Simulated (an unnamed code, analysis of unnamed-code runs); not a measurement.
# Where H_i (antibonding, by C) puts its levels in the gap of MgB2C2 (Pnnm)

Wanted: the transition levels of a hydrogen interstitial in MgB2C2 (Pnnm), from a cell of 60 host atoms with 1 H put in.

Method: place-levels on PBEsol runs: charge-transition levels and formation energies with image-charge correction and potential alignment at the atomic sites; PAW set soft_1, in the unnamed code.

## 1. The starting structure

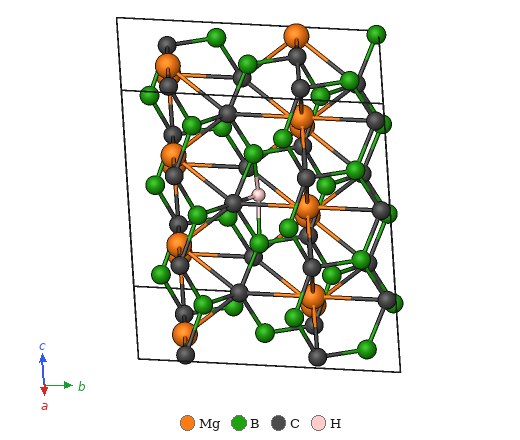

The starting structure, seen slightly off an axis (magnesium orange, boron green, carbon dark grey, hydrogen pink). Some periodic images of atoms are drawn too.

The cell holds 61 atoms: 12 Mg, 24 B, 24 C and 1 H. Cell: a = 8.528 Å, b = 8.528 Å, c = 8.298 Å, α = 90.0°, β = 90.0°, γ = 65.6°. It derives from MgB2C2 (space group Pnnm). Nearest the centre at fractional (0.369, 0.816, 0.500): H61 at 0.00 Å, C34 at 1.10 Å, B49 at 1.45 Å, B29 at 1.45 Å, C59 at 1.98 Å, C39 at 1.98 Å, B27 at 2.11 Å, Mg22 at 2.27 Å.

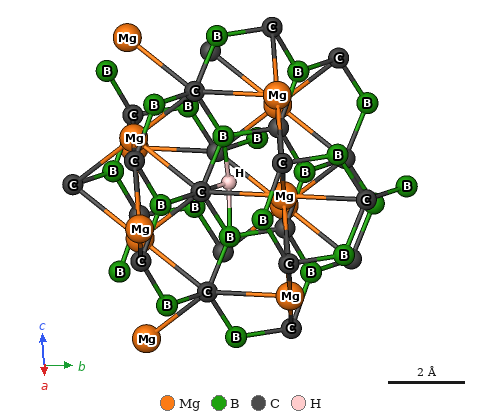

The atoms within 5 Å of the centre.

Structure file:

```xyz
61
Lattice="4.6171 7.1705 0.0000 -4.6171 7.1705 0.0000 0.0000 0.0000 8.2978" Properties=species:S:1:pos:R:3 pbc="T T T"
Mg   -2.3086    3.5853    1.3830
Mg    2.3086    3.5853    1.3830
Mg    0.0000    0.0000    0.0000
Mg    0.0000    7.1705    0.0000
B    -0.5350    5.2316    1.3830
B    -0.5350   12.4022    1.3830
B     0.5350    1.9389    1.3830
B     0.5350    9.1095    1.3830
B    -1.7736    8.8169    0.0000
B     2.8435    8.8169    0.0000
B    -2.8435    5.5242    0.0000
B     1.7736    5.5242    0.0000
C    -0.9958    1.5834    1.3830
C    -0.9958    8.7539    1.3830
C     0.9958    5.5872    1.3830
C     0.9958   12.7577    1.3830
C    -1.3127    5.1686    0.0000
C     3.3044    5.1686    0.0000
C    -3.3044    9.1724    0.0000
C     1.3127    9.1724    0.0000
Mg   -2.3086    3.5853    4.1489
Mg    2.3086    3.5853    4.1489
Mg    0.0000    0.0000    2.7659
Mg    0.0000    7.1705    2.7659
B    -0.5350    5.2316    4.1489
B    -0.5350   12.4022    4.1489
B     0.5350    1.9389    4.1489
B     0.5350    9.1095    4.1489
B    -1.7736    8.8169    2.7659
B     2.8435    8.8169    2.7659
B    -2.8435    5.5242    2.7659
B     1.7736    5.5242    2.7659
C    -0.9958    1.5834    4.1489
C    -0.9958    8.7539    4.1489
C     0.9958    5.5872    4.1489
C     0.9958   12.7577    4.1489
C    -1.3127    5.1686    2.7659
C     3.3044    5.1686    2.7659
C    -3.3044    9.1724    2.7659
C     1.3127    9.1724    2.7659
Mg   -2.3086    3.5853    6.9148
Mg    2.3086    3.5853    6.9148
Mg    0.0000    0.0000    5.5318
Mg    0.0000    7.1705    5.5318
B    -0.5350    5.2316    6.9148
B    -0.5350   12.4022    6.9148
B     0.5350    1.9389    6.9148
B     0.5350    9.1095    6.9148
B    -1.7736    8.8169    5.5318
B     2.8435    8.8169    5.5318
B    -2.8435    5.5242    5.5318
B     1.7736    5.5242    5.5318
C    -0.9958    1.5834    6.9148
C    -0.9958    8.7539    6.9148
C     0.9958    5.5872    6.9148
C     0.9958   12.7577    6.9148
C    -1.3127    5.1686    5.5318
C     3.3044    5.1686    5.5318
C    -3.3044    9.1724    5.5318
C     1.3127    9.1724    5.5318
H    -2.0618    8.4991    4.1489
```

Screening for the image-charge correction: ε∞ = (10.49, 6.47, 9.36), ε0 = (15.97, 10.30, 13.23), from a response run on this crystal (DFPT, PBEsol) at that run's own cell.

The cell's shortest repeat is 8.3 Å.

## 2. The runs of each charge state

Levels follow from differences of total energies between charge states, each relaxed by itself.

Random displacements of about 0.05 Å break the site symmetry at the start, so that the relaxation can reach a distorted minimum if there is one. Forces are taken at the zone centre alone. The cell holds 1 electron fewer than the neutral one, with a uniform background that keeps it neutral on the whole.

The sampling was tested on the host first: at the k-points planned (1x1x1 Gamma-centred) its energy lies -0.011 eV an atom from the dense-mesh value, under the bound of 0.02 eV set for this test; that bounds the host's error, not the defect's.

One of the inputs; charge, spin and start change from state to state.

qp1.relax_smeared/input.yaml reads:

```yaml
crystal:
  lattice:
    - [4.61713647, 7.17054466, 0.0]
    - [-4.61713647, 7.17054466, 0.0]
    - [0.0, 0.0, 2.76592291]
  atoms:
    - { symbol: Mg, position: [0.0, 0.5, 0.5] }
    - { symbol: Mg, position: [0.5, 0.0, 0.5] }
    - { symbol: Mg, position: [0.0, 0.0, 0.0] }
    - { symbol: Mg, position: [0.5, 0.5, 0.0] }
    - { symbol: B, position: [0.30686821, 0.42273103, 0.5] }
    - { symbol: B, position: [0.80686821, 0.92273103, 0.5] }
    - { symbol: B, position: [0.19313179, 0.07726897, 0.5] }
    - { symbol: B, position: [0.69313179, 0.57726897, 0.5] }
    - { symbol: B, position: [0.42273103, 0.80686821, 0.0] }
    - { symbol: B, position: [0.92273103, 0.30686821, 0.0] }
    - { symbol: B, position: [0.07726897, 0.69313179, 0.0] }
    - { symbol: B, position: [0.57726897, 0.19313179, 0.0] }
    - { symbol: C, position: [0.002565, 0.21825059, 0.5] }
    - { symbol: C, position: [0.502565, 0.71825059, 0.5] }
    - { symbol: C, position: [0.497435, 0.28174941, 0.5] }
    - { symbol: C, position: [0.997435, 0.78174941, 0.5] }
    - { symbol: C, position: [0.21825059, 0.502565, 0.0] }
    - { symbol: C, position: [0.71825059, 0.002565, 0.0] }
    - { symbol: C, position: [0.28174941, 0.997435, 0.0] }
    - { symbol: C, position: [0.78174941, 0.497435, 0.0] }
  supercell: [1, 1, 3]
  defects:
    - { interstitial: { symbol: H, position: [0.369355, 0.815918, 0.5] } }
total_charge: 1
basis:
  ecutwfc: 420
  xc_grid: 2
hamiltonian:
  xc: pbesol
  pseudopotentials: { kind: paw, paw: { folder: soft_1 }, xc_functional: pbe }
kpoints:
  mp_grid: { grid: [1, 1, 1] }
scf:
  occupations: { method: fermi_dirac, width: 0.01 }
  max_iter: 100
output:
  forces: true
  charged_corrections:
    epsilon: [10.49, 6.47, 9.36]
    static_epsilon: [15.97, 10.3, 13.23]
relax:
  f_tol: 0.01
  max_steps: 80
  random_displacement: { amplitude: 0.05, seed: 5615 }
checkpoint:
  write: "../qp1.relax_smeared.run"
  compress: false
  write_wavefunctions: true
  write_every: 100000
```

On the command line:

```console
dft run input.yaml --threads 4 --pin off --max-ram 7536MiB --backend cpu --events-out ev --progress --plain --runs-dir out
```

The run of this state that the levels use, under PBEsol:

qp1.point/input.yaml reads:

```yaml
crystal:
  checkpoint: "../qp1.relax_smeared.run"
  host: checkpoint
total_charge: 1
basis:
  ecutwfc: 420
  xc_grid: 2
hamiltonian:
  xc: pbesol
  pseudopotentials: { kind: paw, paw: { folder: soft_1 }, xc_functional: pbe }
kpoints:
  mp_grid: { grid: [1, 1, 1] }
scf:
  occupations: { method: fermi_dirac, width: 0.01 }
  max_iter: 100
output:
  forces: true
  eigenvalues: true
  charged_corrections:
    epsilon: [10.49, 6.47, 9.36]
    static_epsilon: [15.97, 10.3, 13.23]
    defect_position: [0.369355, 0.815918, 0.5]
  eigenstates: { localisation: true }
  populations: true
  band_densities: [{ bands: [v1, v1] }, { bands: [c1, c1] }]
  write_density: true
  write_potential: true
  volumetric_format: npy
checkpoint:
  read: "../qp1.relax_smeared.run"
  write: "../qp1.point.run"
  compress: false
  write_wavefunctions: false
  write_every: 100000
```

Relaxations under PBEsol at the zone centre alone; times on 4 threads of Arm Neoverse V2, shared host:

| charge | moment (μB) | occupations | outcome | steps | largest displacement against the far atoms (Å) | time |
| --- | --- | --- | --- | --- | --- | --- |
| 0 | 1 | fermi-dirac | converged | 11 | 1.14 | 48 s |
| +1 | 0 | fermi-dirac | converged | 12 | 1.19 | 23 s |

Single points under PBEsol at the zone centre alone; times on 4 threads of Arm Neoverse V2, shared host:

| charge | moment (μB) | occupations | outcome | time |
| --- | --- | --- | --- | --- |
| 0 | 1 | fermi-dirac | converged | 8 s |
| +1 | 0 | fermi-dirac | converged | 3.5 s |

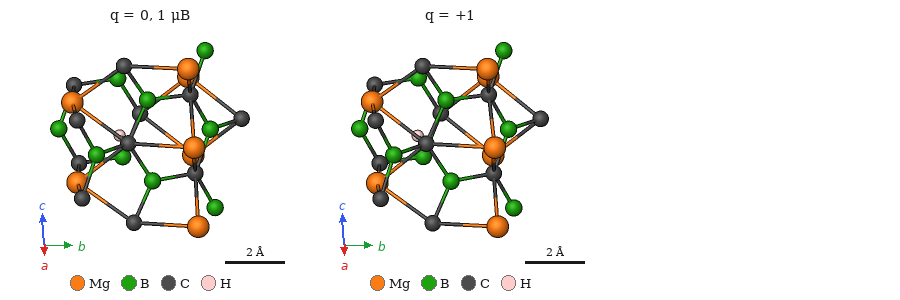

The structures near the centre after relaxation with PBEsol, by charge.

Distances (Å) from H61 to the nearest atoms after relaxation with PBEsol:

| charge | moment (μB) | 1. | 2. | 3. | 4. | 5. | 6. |
| --- | --- | --- | --- | --- | --- | --- | --- |
| 0 | 1 | C 1.16 | B 1.97 | B 1.98 | Mg 2.16 | Mg 2.16 | B 2.50 |
| +1 | 0 | C 1.15 | B 1.98 | B 1.98 | Mg 2.12 | Mg 2.12 | B 2.43 |

## 3. place-levels, PBEsol

A charged cell interacts with its images and the background, and its potential has another zero than the host's. place-levels removes the first by a point-charge model, screened by the static dielectric constant since the ions have relaxed around the charge, and the second by comparing potentials at atoms far from the defect.

The host is a run of the defect-free crystal in the same cutoffs, grids and k-points, so that basis and sampling errors cancel in part in the differences. Its band edges come from a run of the primitive cell that searches the zone for them. The host is run in a cell of 20 atoms on a matching mesh. Chemical potentials are energies per atom of H (H2 molecule), run with the same functional and cutoff.

levels.point.yaml reads:

```yaml
host:
  run: host.point.run
  levels_from: { run: edges.point.run }
states: [q0_M1.point.run, qp1.point.run]
geometry_from:
  q0_M1.point.run: q0_M1.relax_smeared.run
  qp1.point.run: qp1.relax_smeared.run
  host.point.run: host.relax.run
chemical_potentials:
  H:
    energy: -15.609228
    dataset: "<sha256 of the dataset>"
epsilon: [10.49, 6.47, 9.36]
static_epsilon: [15.97, 10.3, 13.23]
vertical:
  - { from: qp1.point.run, to: qp1.point_neutral.run }
```

On the command line:

```console
dft place-levels levels.point.yaml -- --threads 4 --pin off --max-ram 7536MiB
```

Numbers of over 12 decimals in the logs are rounded to 6 here.

The program printed:

```text
[... repeated set-up lines and file paths are left out, and long positions are rounded to six places ...]
(+1/0) 0.952 eV above the valence edge, 0.302 eV under the conduction edge
formation energy of charge +1: +0.573 eV with the Fermi level at the valence edge
formation energy of charge 0: +1.525 eV with the Fermi level at the valence edge
vertical +1 to 0: no energy, since no alignment is typed
  the change from vertical[0].from (qp1.point.run) to vertical[0].to (qp1.point_neutral.run): by its potential at epsilon [10.49, 6.47, 9.36] it stands at 0.741 0.469 0.500, with an rms radius of about 4.4 Å (2.1 2.5 3.0 Å across the planes of the cell's [...]
  edges by pbesol of host.levels_from (edges.point.run), its mesh sampled to repeats of 27.66 Å (the valence edge +0.052 eV and the conduction edge -0.169 eV from those of the host's own run), gap 1.254 eV; the host is sampled to repeats of 8.30 Å
  the defect's cells are sampled to repeats of 8.30 Å, like sampling
  charge +1: -32561.5584 eV with its correction of +0.238 eV, at epsilon [15.97, 10.3, 13.23], aligned at sites: +0.0164 eV, mean over 31 atomic sites at or beyond 4.15 Å from the defect at [0.3694, 0.8159, 0.5000], with -0.006578 for the charge's moments and [...]
  charge 0: +0.000 eV for its dipole among its images, +0.000 omitted
  of states[1] (qp1.point.run): it parts from the run at its places by a charge that spreads by about 3 Å along one vector (1.4 Å or more is wide), by its potential at epsilon [10.49, 6.47, 9.36], taken for that of held ions (one typed too small widens it), [...]
  of states[0] (q0_M1.point.run): its only k-point is the zone centre, where a defect's energies can be off by tenths of an eV or more: see "From the zone centre to a mesh" in the quickstart; [...]
  of vertical[0].from (qp1.point.run): its only k-point is the zone centre, where a defect's energies can be off by tenths of an eV or more: see "From the zone centre to a mesh" in the quickstart; [...]
  of vertical[0].to (qp1.point_neutral.run): its only k-point is the zone centre, where a defect's energies can be off by tenths of an eV or more: see "From the zone centre to a mesh" in the quickstart; [...]
```

Run time: 0.17 s. Hardware: 4 threads of Arm Neoverse V2, shared host.

Levels between the charges placed, in eV above the valence top:

|  | gap (eV) | (+1/0) |
| --- | --- | --- |
| PBEsol | 1.25 | 0.95 |

Corrections by state:

| charge | moment (μB) | image terms and alignment (eV) | band filling (eV) | ε used | over the lowest of its charge, as the program ranks them, band filling apart (eV) |
| --- | --- | --- | --- | --- | --- |
| +1 | 0.0 | 0.238 | - | principal values (10.30, 13.23, 15.97) | 0.000 |
| 0 | 1.0 | 0.000 | - | - | 0.000 |

The charged structures listed were also run neutral, and place-levels reads from each pair, by the potential or the spins, how wide the charge is by which they differ; that can be the carrier of either run.

| charge | rms radius (Å) | spread where it is widest against the cell (Å) | wide from (Å) | reading |
| --- | --- | --- | --- | --- |
| +1 | 4.4 | 2.97 | 1.44 | wide |

The neutral runs of these pairs need not share the spin of the lowest neutral state, and very wide values only mean spread over the cell.

From the program's caveats on the states, each cut to its opening words:

- charge +1: it parts from the run at its places by a charge that spreads by about 3 Å along one vector (1.4 Å or more is wide), by its potential at epsilon [10.49, 6.47, [...]
- charge +1, 0 (1 μB): its only k-point is the zone centre, where a defect's energies can be off by tenths of an eV or more
- charge +1: its displacements don't fall off away from the defect: farther atoms stand 0.022 Å off the host's places
- charge 0 (1 μB): its displacements don't fall off away from the defect: farther atoms stand 0.063 Å off the host's places

Chemical potentials of the elements' reference phases, run alike. Formation energies (elemental references), with the Fermi level at the valence top and at the conduction bottom (gap 1.25 eV):

| charge | at valence top (eV) | at conduction bottom (eV) | correction included (eV) |
| --- | --- | --- | --- |
| +1 | 0.57 | 1.83 | 0.24 |
| 0 | 1.52 | 1.52 | 0.00 |

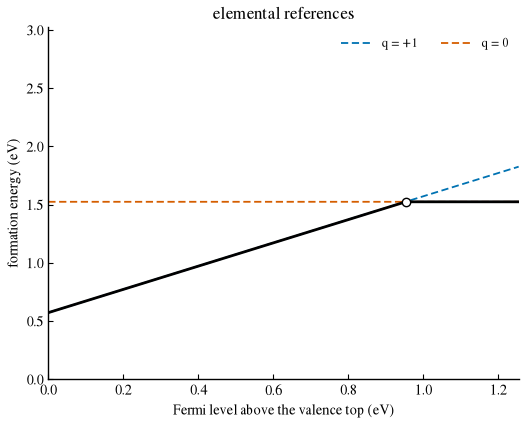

Formation energy against Fermi level; the thick line follows the lowest charge state and circles mark the transition levels.

## 4. What a wrong or other choice does

In this try the input is made faulty on purpose, to show what that does.

Another version of the file is tried.

levels.try0.yaml is levels.point.yaml with these lines changed:

```diff
-  H:
-    energy: -15.609228
-    dataset: "<sha256 of the dataset>"
+  H: -15.609228
```

On the command line:

```console
dft place-levels levels.try0.yaml -- --threads 4 --pin off --max-ram 7536MiB
```

The program printed:

```text
Error: YAML parse error: error: line 10 column 3: chemical_potentials.H: expected a mapping of `energy` and `dataset` (the content sha256 that the runs behind the energy print of the element's pseudopotential file), got a number
  --> <input>:10:3
   |
 8 |   host.point.run: host.relax.run
 9 | chemical_potentials:
10 |   H: -15.609228
   |   ^ chemical_potentials.H: expected a mapping of `energy` and `dataset` (the content sha256 that the runs behind the energy print of the element's pseudopotential file), got a number
11 | epsilon: [10.49, 6.47, 9.36]
12 | static_epsilon: [15.97, 10.3, 13.23]
   |
```

Wall time 0.01 s (4 threads of Arm Neoverse V2, shared host).

The change: chemical potentials as bare numbers.

No levels were formed: the file was rejected.

## 5. Results

| Item | Value |
| --- | --- |
| gap of the host | 1.25 eV (PBEsol) |
| level (plus 1/0) | 0.95 eV above the valence top |
| lowest of the charges placed, just above the valence top (0.02 eV) | +1 |
| lowest of the charges placed, just below the conduction bottom (0.02 eV) | 0 |
| lowest formation energy at mid-gap of the charges run, elemental references | 1.20 eV |

In words: Of the charges placed (0 and +1), the lowest changes at 0.95 eV (+1/0) above the valence top, in a gap of 1.25 eV. Charges above +1 and below 0 were not placed, so these runs say nothing of levels that involve them. States placed: +1 at 0 μB; 0 at 1 μB. Other spin states or structures, where not listed, weren't placed. At charge 0 and +1 the atom put in ends up to 1.2 Å from its starting place, so the name tells the start alone and the levels can join different sites. H is taken at its element; compounds, which aren't counted here, bound the chemical potentials and would shift these formation energies. Limits: sampling at the zone centre alone can move energies of charged and open-shell states by tenths of an eV or more in cells of this size; the images are only 8.3 Å apart; PBEsol makes the gap too small and tends to spread out bound carriers.

[Logs are printed without paths, hosts, clocks, repeated set-up lines and the standing remarks that a program may print on its own settings, such as how far it seeks lower states.]

[Hosts, paths, dates, database ids (printed as entryN), source tags and the programs' standing remarks are cut or masked in the printed files.]

[Where a table of states has a column of steps, it counts the stored structures, which are thinned; the runs took as many ionic steps or more.]

[A defect's name tells the site on which it was built; relaxed atoms can leave that site.]

[For some hosts the program warned that the k-mesh of the response run may be too coarse for force constants and the static dielectric constant; such warnings are not shown here.]
